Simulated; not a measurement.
**Single-point calculation, with input and output: Lu2InNi2**

System: Lu2InNi2 (Cmmm, 5 atoms in the cell).
Method: DFT PBE, scalar-relativistic, plane waves, PAW, spin-polarised.

The structure derives from a Materials Project entry. Figures and captions count atoms from 1; the log counts them from 0 in places.

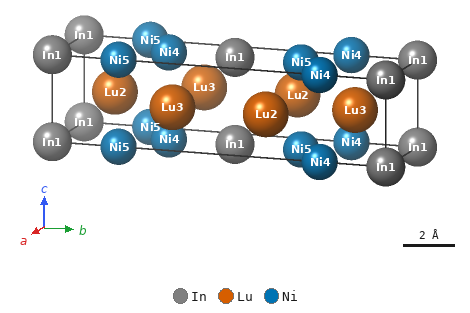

Fig. 1: The structure as given in the input (spheres-only view of the cell 2 times as large as that of the calculation, set on its symmetry axes, seen slightly off an axis; atoms are numbered from 1 in the order of the input). An atom can appear more than once, as a periodic image.

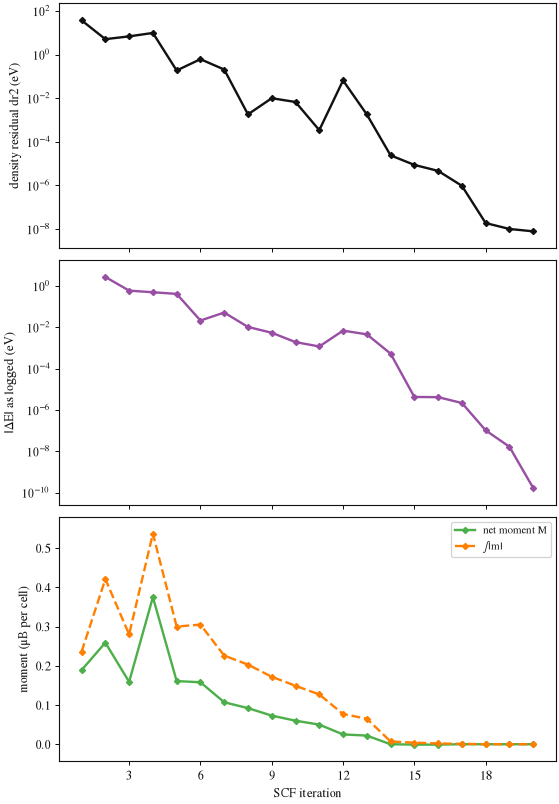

Fig. 2: Convergence of the self-consistent field: density residual dr2, size of the energy change and magnetic moment against the SCF iteration. The residual falls unevenly and jumps up by a factor of two or more 3 times on the way down. The net moment goes from 0.2 to 0.0 μB per cell, and ∫|m| falls to zero.

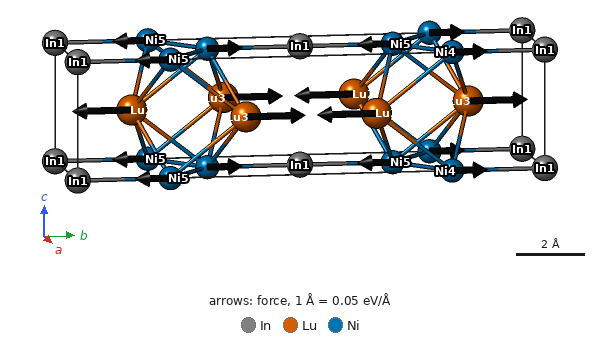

Fig. 3: Forces on the atoms as black arrows (ball-and-stick view of the cell 2 times as large as that of the calculation, set on its symmetry axes, seen slightly off an axis; atoms are numbered from 1 in the order of the input). The largest act on Lu2, Lu3 (0.09 eV/Å); Ni4, Ni5 (0.05 eV/Å). The geometry is not a stationary point of this energy.

The input and output of the run follow.

## Input file
```yaml
crystal:
  lattice:
    - [1.92082991, -7.01775792, 0.0]
    - [1.92082991, 7.01775792, 0.0]
    - [0.0, 0.0, 3.54493765]
  atoms:
    - { symbol: In, position: [0.0, 0.0, 0.0] }
    - { symbol: Lu, position: [0.36010747, 0.63989253, 0.5] }
    - { symbol: Lu, position: [0.63989253, 0.36010747, 0.5] }
    - { symbol: Ni, position: [0.198437605, 0.801562395, 0.0], spin: 0.8 }
    - { symbol: Ni, position: [0.801562395, 0.198437605, 0.0], spin: 0.8 }
basis:
  ecutwfc: 420
kpoints:
  mp_grid: { grid: [6, 6, 6] }
hamiltonian:
  xc: pbe
scf:
  occupations: { method: gaussian, width: 0.1 }
  lower_state_search: "off"
output:
  forces: true
  stress: true
  eigenvalues: true
  populations: true
magnetization:
  spin_polarized: true
```

Launch command:
```bash
dft run input.yaml --threads 8 --pin off --max-ram 14336MiB --backend cpu --events-out ev --progress --plain --runs-dir out
```

## The program's output
```
Lu: projections on atomic orbitals take those of the free atom [Kr 4d10] 4f14 5s2 5p6 5d1 6s2, of charge +0.00 (hamiltonian.pseudopotentials.projection_atoms); the dataset's partial waves leave at most 5.1e-5 of an orbital's norm unspanned inside its sphere
Engine: dft, aarch64-unknown-linux-gnu
Pseudopotentials: kind: paw
Pseudopotential: In, paw, valence charge 13, recommended cutoff 420 eV (normal), In.paw
Pseudopotential: Lu, paw, valence charge 25, recommended cutoff 420 eV (normal), Lu.paw
Pseudopotential: Ni, paw, valence charge 18, recommended cutoff 420 eV (normal), Ni.paw
Functional definition: PBE
  parameter kappa = 0.804
  parameter beta = 0.06672455060314922
  exchange = pbe_x(kappa = kappa, mu = beta*pi^2/3)
  correlation = pbe_c(beta = beta)
Crystal: 5 atoms, lattice volume = 95.571 Å³
Basis set: ecut = 420 eV, 1855 PW (Γ), exchange–correlation on 100×100×48 points (8 copies of the dense FFT grid, shifted against one another)
Bands: 61, of which v1, the nominal top of the filled ones, is band 50 counted from 1 (49 counted from 0)
Symmetry: 8 space group operations
Space group: Cmmm (ITA 65), of the structure as read, at distance tolerance 4.6e-5 Å
Magnetic group: BNS 65.481 (UNI 579), of the structure as read, at distance tolerance 4.6e-5 Å
k-points: 52 of 216
Non-local potential: In, projectors of the file, l = 0: 2, l = 1: 2, l = 2: 2, l = 3: 2
Non-local potential: Lu, projectors of the file, l = 0: 3, l = 1: 2, l = 2: 2, l = 3: 3
Non-local potential: Ni, projectors of the file, l = 0: 3, l = 1: 2, l = 2: 3, l = 3: 1
PAW form: soft (Blöchl's): semilocal exchange-correlation on the pseudo side does not see the compensation charge
PAW one-centre angular grid: In, 590 points (default); XC on 64 Gauss nodes
PAW one-centre angular grid: Lu, 590 points (default); XC on 64 Gauss nodes
PAW one-centre angular grid: Ni, 590 points (default); XC on 64 Gauss nodes
Initial density: superposition of atomic densities (chi_scale 0.1, normalization cell)
Starting moments: Σ|m| = 1.6 μB on 2 of 5 sites
Initial wavefunctions: pseudopotential atomic-orbital guess
Functional: x = pbe(κ = 0.804, μ = 0.2195149727645171), c = pbe(β = 0.06672455060314922)
SCF iter   1: F=—  HF=-46749.020428 eV  |F-HF|=—  |Δ(HF+E_count)|=         —  Δρ=1.23e-1 (↑3.78e-2 ↓1.23e-1)  dr2=3.71e1  dr2_m=1.76e0  M=0.189 μB ∫|m|=0.236 μB  β_m=0.30  ethr=3.10e-3  ⟨swp⟩=6.0  Hψ=28026  notcnv=0  defer=16
preconditioner: auto → Kerker (q_TF=auto, 2.744 Å⁻¹)  [metal: Δε(μ)=0.028 eV  Ē_g=11.792 eV  σ=0.100 eV  W_gap=0.16  n_scr=32 (ndim 8)  ℏωp=33.8 eV  f_vac=0.000  D(μ)=2.35/eV (n_scr^D=14)]
spin=Collinear: Kerker preconditioning applied to the charge; magnetization (m = ρ↑ − ρ↓) channel mixes plain (no charge-response kernel on spin).
SCF iter   2: F=—  HF=-46746.285848 eV  |F-HF|=—  |Δ(HF+E_count)|=    2.73e0  Δρ=5.14e-2 (↑5.14e-2 ↓2.22e-2)  dr2=5.09e0  dr2_m=6.17e-1  M=0.259 μB ∫|m|=0.421 μB  β_m=0.30  ethr=3.10e-3  ⟨swp⟩=4.0  Hψ=14435  notcnv=0  defer=527
SCF iter   3: F=—  HF=-46745.689350 eV  |F-HF|=—  |Δ(HF+E_count)|=   5.96e-1  Δρ=4.32e-2 (↑1.43e-2 ↓4.32e-2)  dr2=6.82e0  dr2_m=4.74e-1  M=0.159 μB ∫|m|=0.280 μB  β_m=0.30  ethr=3.10e-3  ⟨swp⟩=3.0  Hψ=13476  notcnv=0  defer=529
SCF iter   4: F=—  HF=-46745.192634 eV  |F-HF|=—  |Δ(HF+E_count)|=   4.97e-1  Δρ=6.24e-2 (↑6.24e-2 ↓4.80e-2)  dr2=9.81e0  dr2_m=5.71e-2  M=0.375 μB ∫|m|=0.537 μB  β_m=0.30  ethr=3.10e-3  ⟨swp⟩=4.4  Hψ=10868  notcnv=0  defer=529
SCF iter   5: F=—  HF=-46744.777503 eV  |F-HF|=—  |Δ(HF+E_count)|=   4.15e-1  Δρ=1.83e-2 (↑9.82e-3 ↓1.83e-2)  dr2=1.86e-1  dr2_m=1.64e-1  M=0.161 μB ∫|m|=0.300 μB  β_m=0.30  ethr=3.10e-3  ⟨swp⟩=3.1  Hψ=10285  notcnv=0  defer=493
SCF iter   6: F=—  HF=-46744.798809 eV  |F-HF|=—  |Δ(HF+E_count)|=   2.13e-2  Δρ=2.22e-2 (↑2.22e-2 ↓4.51e-3)  dr2=6.14e-1  dr2_m=8.03e-2  M=0.158 μB ∫|m|=0.305 μB  β_m=0.30  ethr=1.88e-4  ⟨swp⟩=3.0  Hψ=13296  notcnv=0  defer=490
SCF iter   7: F=—  HF=-46744.747041 eV  |F-HF|=—  |Δ(HF+E_count)|=   5.18e-2  Δρ=1.72e-2 (↑2.55e-3 ↓1.72e-2)  dr2=2.06e-1  dr2_m=7.59e-2  M=0.107 μB ∫|m|=0.226 μB  β_m=0.30  ethr=1.88e-4  ⟨swp⟩=2.8  Hψ=10499  notcnv=0  defer=493
SCF iter   8: F=—  HF=-46744.757479 eV  |F-HF|=—  |Δ(HF+E_count)|=   1.04e-2  Δρ=7.62e-3 (↑6.98e-3 ↓7.62e-3)  dr2=1.81e-3  dr2_m=4.65e-2  M=0.092 μB ∫|m|=0.203 μB  β_m=0.30  ethr=1.88e-4  ⟨swp⟩=2.1  Hψ=8254  notcnv=0  defer=493
SCF iter   9: F=—  HF=-46744.762930 eV  |F-HF|=—  |Δ(HF+E_count)|=   5.45e-3  Δρ=7.81e-3 (↑4.44e-3 ↓7.81e-3)  dr2=9.98e-3  dr2_m=3.27e-2  M=0.073 μB ∫|m|=0.172 μB  β_m=0.30  ethr=1.83e-6  ⟨swp⟩=3.0  Hψ=15568  notcnv=0  defer=493
SCF iter  10: F=—  HF=-46744.764846 eV  |F-HF|=—  |Δ(HF+E_count)|=   1.92e-3  Δρ=6.37e-3 (↑3.67e-3 ↓6.37e-3)  dr2=6.69e-3  dr2_m=2.20e-2  M=0.060 μB ∫|m|=0.149 μB  β_m=0.30  ethr=1.83e-6  ⟨swp⟩=2.0  Hψ=7930  notcnv=0  defer=493
Mixer restart at iter 10: flushing history
spin-set hold released at iteration 10 (site moments contracting): the magnetisation degrees of freedom join the quasi-Newton model from the next iteration; the mixer history was flushed
SCF iter  11: F=—  HF=-46744.766029 eV  |F-HF|=—  |Δ(HF+E_count)|=   1.18e-3  Δρ=4.49e-3 (↑4.49e-3 ↓3.85e-3)  dr2=3.42e-4  dr2_m=1.52e-2  M=0.050 μB ∫|m|=0.127 μB  β_m=0.65  ethr=1.83e-6  ⟨swp⟩=2.0  Hψ=9044  notcnv=0  defer=493
SCF iter  12: F=—  HF=-46744.772939 eV  |F-HF|=—  |Δ(HF+E_count)|=   6.91e-3  Δρ=7.07e-3 (↑2.27e-3 ↓7.07e-3)  dr2=6.50e-2  dr2_m=5.17e-3  M=0.025 μB ∫|m|=0.077 μB  β_m=0.35  ethr=3.46e-7  ⟨swp⟩=3.2  Hψ=16669  notcnv=0  defer=493  recentre
SCF iter  13: F=—  HF=-46744.768366 eV  |F-HF|=—  |Δ(HF+E_count)|=   4.57e-3  Δρ=2.74e-3 (↑2.74e-3 ↓1.12e-3)  dr2=1.80e-3  dr2_m=3.25e-3  M=0.022 μB ∫|m|=0.065 μB  β_m=0.58  ethr=3.46e-7  ⟨swp⟩=3.1  Hψ=16411  notcnv=0  defer=489
SCF iter  14: F=—  HF=-46744.768897 eV  |F-HF|=—  |Δ(HF+E_count)|=   5.31e-4  Δρ=1.75e-4 (↑1.75e-4 ↓4.57e-5)  dr2=2.39e-5  dr2_m=8.44e-6  M=-0.000 μB ∫|m|=0.007 μB  β_m=0.54  ethr=3.46e-7  ⟨swp⟩=2.4  Hψ=11985  notcnv=0  defer=489
SCF iter  15: F=—  HF=-46744.768893 eV  |F-HF|=—  |Δ(HF+E_count)|=   4.25e-6  Δρ=7.25e-5 (↑7.20e-5 ↓7.25e-5)  dr2=8.73e-6  dr2_m=1.25e-6  M=-0.001 μB ∫|m|=0.004 μB  β_m=0.46  ethr=2.42e-8  ⟨swp⟩=3.0  Hψ=13090  notcnv=0  defer=489
SCF iter  16: F=—  HF=-46744.768888 eV  |F-HF|=—  |Δ(HF+E_count)|=   4.16e-6  Δρ=5.70e-5 (↑3.87e-5 ↓5.70e-5)  dr2=4.64e-6  dr2_m=3.42e-7  M=-0.001 μB ∫|m|=0.002 μB  β_m=0.73  ethr=8.82e-9  ⟨swp⟩=3.0  Hψ=12296  notcnv=0  defer=489
SCF iter  17: F=—  HF=-46744.768891 eV  |F-HF|=—  |Δ(HF+E_count)|=   2.17e-6  Δρ=2.43e-5 (↑1.13e-5 ↓2.43e-5)  dr2=9.61e-7  dr2_m=8.55e-8  M=-0.000 μB ∫|m|=0.001 μB  β_m=0.76  ethr=4.69e-9  ⟨swp⟩=2.1  Hψ=10139  notcnv=0  defer=489
iter 18 did not close the SCF: its close was put off for a magnetic moment that had not settled (scf_convergence_deferred on its scf_iter line)
SCF iter  18: F=-46744.768891 eV  HF=-46744.768891 eV  |F-HF|=4.63e-9  |Δ(HF+E_count)|=   1.03e-7  Δρ=3.12e-6 (↑3.12e-6 ↓2.44e-6)  dr2=1.88e-8  dr2_m=5.49e-9  M=-0.000 μB ∫|m|=0.000 μB  β_m=0.88  ethr=1.01e-10  ⟨swp⟩=14.0  Hψ=45021  notcnv=0
iter 19 did not close the SCF: its close was put off for a magnetic moment that had not settled (scf_convergence_deferred on its scf_iter line)
SCF iter  19: F=-46744.768891 eV  HF=-46744.768891 eV  |F-HF|=9.60e-9  |Δ(HF+E_count)|=   1.65e-8  Δρ=1.66e-6 (↑1.44e-6 ↓1.66e-6)  dr2=1.01e-8  dr2_m=1.45e-10  M=-0.000 μB ∫|m|=0.000 μB  β_m=0.94  ethr=1.90e-11  ⟨swp⟩=3.2  Hψ=25987  notcnv=0
SCF iter  20: F=-46744.768891 eV  HF=-46744.768891 eV  |F-HF|=6.82e-9  |Δ(HF+E_count)|=  1.67e-10  Δρ=1.57e-6 (↑1.41e-6 ↓1.57e-6)  dr2=7.85e-9  dr2_m=1.88e-11  M=-0.000 μB ∫|m|=0.000 μB  ethr=1.02e-11  ⟨swp⟩=2.6  Hψ=21489  notcnv=0
WARN: the starting moments were not kept: the SCF closed with an absolute magnetisation of 1.7e-5 μB, where they sum to 1.6 μB in size (2 sites). That is at most 0.1 of that sum. Measured as dr2_m measures the in/out step, that magnetisation stands 4.0e-11 eV from none, at or under the dr2_threshold of 1.0e-7 eV: it is no larger than a step whose dr2_m would equal this threshold. The system may hold no moment; this SCF shows only that its start led to no more than that. To try another start: raise the starting moments (crystal.atoms[].spin, magnetization.per_species, magnetization.initial_magnetization, or on a non-collinear deck that types none of these the spinor_matrix: blocks that start its atoms; where the total moment is fixed, keep their sum and leave initial_magnetization as it is; typed ones take the place of any that the run laid by itself, positive ones on a crystal's lanthanoids without a Hubbard term where scf.initial_density.shell_occupations: [] is typed) or, if the notice of its spin-set hold's release reads "site moments contracting" or "site moments show no strong build", lengthen the hold (scf.mixing.spin_hold: { on: { confirm: 4 } }). Each may lead to a state that holds a moment. A second SCF, from the converged charge density, with the starting moments and any scf.initial_density.shell_occupations laid on it anew, would have followed, and was not run: the deck does not ask for one (magnetization.retry_lost_moments is false, the default). To let it run, set magnetization.retry_lost_moments: true and run the deck again, where that key's refused combinations let it; where memory then withholds it, that run's warning says so.
SCF 1 converged in 20 iterations: F = -46744.768891 eV  dr2 = 7.85e-9
  greatest PAW one-centre occupation: 1.001 electrons in one spin orbital (limit 2), on the Ni atom at site 4 (counted from 0), in its partial waves of l = 1
SCF converged after 20 iterations
Magnetization: -0.0000 μB (49.5000 up, 49.5000 down)
Absolute magnetization: 0.0000 μB (∫|ρ↑−ρ↓|, with the PAW one-centre terms)
Spin contamination: 0.0000 ħ² per cell (⟨S²⟩ above its minimum at these occupations)
Per-site moments (μB) at R_I (Å): [(5.7610374263992434e-8, 1.1488843361445298), (-1.3932651746159358e-6, 1.130162765009714), (-1.3932651743128907e-6, 1.130162765009714), (2.049387462704116e-6, 0.9921102803685244), (2.049387463135651e-6, 0.9921102803685244)]
Free energy (F): -46744.768891 eV
Harris-Foulkes:  -46744.768891 eV  (|F-HF|=6.82e-9)
Internal energy: -46744.753275 eV  (E = F + TS)
E sigma→0 (E₀):  -46744.761083 eV
Entropy (-TS):   -0.015616 eV (-3.123 meV/atom)
Fermi energy:    15.441554 eV
--- Per-component energies (eV) ---
  E_band       = -528.640065
  E_kinetic    = 1654.545242
  E_local      = -23639.096694  (includes V_loc(G=0)·N_el)
  E_nonlocal   = 2792.053627
  E_hartree    = 10080.117600
  E_xc         = -824.433611
  E_vxc        = -838.773916  (∫ρ·V_xc dr)
  E_paw        = -22166.716401  (= ΣΔE_a)
  E_vpaw       = -657.594982  (= ΣTr[D̂ρ^β])
  E_aug_tail   = 0.001163  (compensation charges beyond the density's cutoff)
  E_ewald      = -14641.224203
  E_smearing   = -0.015616  (= −TS)
  E_closure    = -0.000000  (closes the sum)
  Σ components = -46744.768891   (vs F -46744.768891, Δ=0.00e0)
--- Forces (eV/Å), atoms counted from 1 ---
  atom   1  In    -0.00000000     0.00000000     0.00000000
  atom   2  Lu     0.00000000    -0.09016542     0.00000000
  atom   3  Lu    -0.00000000     0.09016542    -0.00000000
  atom   4  Ni     0.00000000     0.05392011     0.00000000
  atom   5  Ni    -0.00000000    -0.05392011    -0.00000000
  max |Σ_I F_I| component: 3.47e-29 eV/Å
--- Stress (GPa, compression-positive) ---
        2.889281      -0.000000      -0.000000
       -0.000000       1.885835       0.000000
       -0.000000       0.000000       2.342028
  P = ⅓ Tr σ = 2.3724 GPa (23.724 kbar)
--- Band table (eV; the first three rows and the last of 104) ---
  k-point 0 ↑: bands = ["-87.5654", "-87.5477", "-48.0210", "-47.9891", "-47.9728", "-47.9656", "-47.9202", "-47.9153", "-40.4518", "-40.4457", "-11.2881", "-11.1524", "-11.1265", "-11.1209", "-11.0531", "-11.0380", "1.1371", "1.2459", "1.2730", "1.2866", "1.3136", "7.2072", "10.5403", "10.6924", "10.7364", "10.7422", "10.7451", "10.7469", "10.7501", "10.7544", "10.7634", "10.7716", "10.7737", "10.7831", "10.7846", "10.7865", "10.8077", "10.9521", "12.3512", "12.3705", "12.9344", "13.0581", "13.4694", "13.4911", "14.0106", "14.0475", "14.3815", "14.6768", "16.1784", "16.9807", "17.1394", "17.3842", "17.3911", "17.9232", "19.1037", "19.8185", "20.2556", "20.6952", "20.7233", "21.2687", "22.3153"]
  k-point 1 ↑: bands = ["-87.5654", "-87.5477", "-48.0209", "-47.9896", "-47.9731", "-47.9656", "-47.9202", "-47.9152", "-40.4498", "-40.4440", "-11.2802", "-11.1481", "-11.1213", "-11.1165", "-11.1128", "-11.0935", "1.1789", "1.2550", "1.2568", "1.2864", "1.2912", "7.6187", "10.6203", "10.7258", "10.7455", "10.7476", "10.7491", "10.7523", "10.7539", "10.7595", "10.7654", "10.7724", "10.7791", "10.7806", "10.7873", "10.7886", "11.0060", "11.1911", "12.4508", "12.4660", "12.8397", "13.1561", "13.2876", "13.5658", "13.9243", "14.0594", "14.3609", "14.6868", "16.0008", "16.6659", "17.1789", "17.2675", "17.4272", "17.5201", "19.0316", "19.1791", "19.5694", "19.8288", "20.0265", "22.9024", "23.1000"]
  k-point 2 ↑: bands = ["-87.5654", "-87.5477", "-48.0209", "-47.9905", "-47.9738", "-47.9655", "-47.9201", "-47.9151", "-40.4458", "-40.4405", "-11.2646", "-11.2298", "-11.2026", "-11.1394", "-11.1109", "-11.1077", "1.2195", "1.2288", "1.2473", "1.2858", "1.3122", "8.7638", "10.7301", "10.7359", "10.7434", "10.7503", "10.7546", "10.7569", "10.7627", "10.7663", "10.7718", "10.7771", "10.7839", "10.7905", "10.7940", "10.7966", "11.1698", "12.2419", "12.3482", "12.5552", "12.8313", "12.9688", "13.1576", "13.7781", "13.7896", "14.2026", "14.2756", "14.3506", "14.7672", "15.8415", "16.5273", "16.6337", "17.8793", "17.9049", "19.1874", "19.2039", "19.2887", "19.8656", "20.1624", "21.5858", "23.0719"]
  k-point 51 ↓: bands = ["-87.5654", "-87.5477", "-48.0208", "-47.9910", "-47.9742", "-47.9655", "-47.9201", "-47.9151", "-40.4430", "-40.4395", "-11.2816", "-11.2623", "-11.2202", "-11.1425", "-11.1390", "-11.0994", "1.2018", "1.2252", "1.2391", "1.2855", "1.3554", "10.0269", "10.7273", "10.7367", "10.7474", "10.7494", "10.7597", "10.7598", "10.7743", "10.7842", "10.7847", "10.7887", "10.7942", "10.7951", "10.8024", "10.8081", "11.1150", "11.6971", "12.3925", "12.7368", "12.9307", "13.0018", "13.0868", "13.6272", "13.8845", "14.1889", "14.1939", "14.2199", "14.4206", "15.7303", "15.7853", "15.8553", "17.8896", "18.6514", "18.7691", "19.1229", "20.5040", "21.2320", "21.7143", "21.7716", "21.9032"]
--- Löwdin populations: 5 sites ---
  site symbol       q [e]    m [muB]
     0     In     13.4664    -0.0000
     1     Lu     24.8993    -0.0000
     2     Lu     24.8993    -0.0000
     3     Ni     17.6845     0.0000
     4     Ni     17.6845     0.0000
  spilling = 0.003698 (of n_electrons = 99.000000)
```

## File populations.tsv
```
# site	symbol	l	j	q_up	q_dn
# orbitals = lowdin
# n_electrons = 99.000000
# spilling = 0.003698
# projection_atom_Lu: [Kr 4d10] 4f14 5s2 5p6 5d1 6s2
0	In	0_5S	-	0.573364	0.573363
0	In	1_5P	-	1.173095	1.173096
0	In	2_4D	-	4.986718	4.986718
1	Lu	0_5S	-	0.989560	0.989560
1	Lu	0_6S	-	0.325144	0.325144
1	Lu	1_5P	-	2.992058	2.992058
1	Lu	2_5D	-	1.147732	1.147737
1	Lu	3_4F	-	6.995134	6.995134
2	Lu	0_5S	-	0.989560	0.989560
2	Lu	0_6S	-	0.325144	0.325144
2	Lu	1_5P	-	2.992058	2.992058
2	Lu	2_5D	-	1.147732	1.147737
2	Lu	3_4F	-	6.995134	6.995134
3	Ni	0_3S	-	0.992285	0.992285
3	Ni	0_4S	-	0.389413	0.389413
3	Ni	1_3P	-	2.994969	2.994969
3	Ni	2_3D	-	4.465580	4.465578
4	Ni	0_3S	-	0.992285	0.992285
4	Ni	0_4S	-	0.389413	0.389413
4	Ni	1_3P	-	2.994969	2.994969
4	Ni	2_3D	-	4.465580	4.465578
```

## Results in brief

```tsv
quantity	value
outcome	converged
space group (tolerance 0.01 Å)	Cmmm (65)
electrons treated	99
free energy	−46744.7689 eV
Fermi energy	15.442 eV
gap on the k-point mesh	none (metallic)
net moment of the cell	0.00 μB
integrated absolute moment	0.00 μB
pressure	2.37 GPa
largest force (length of the vector)	0.090 eV/Å
hardware	8 threads of Arm Neoverse V1, 24 GiB of memory available, shared host
wall time	14 s (CPU time 1.8 min)
peak memory	0.91 GiB
```

## Remarks

The electronic state found may not be the lowest one. Warnings of the run: some starting moments were not kept.
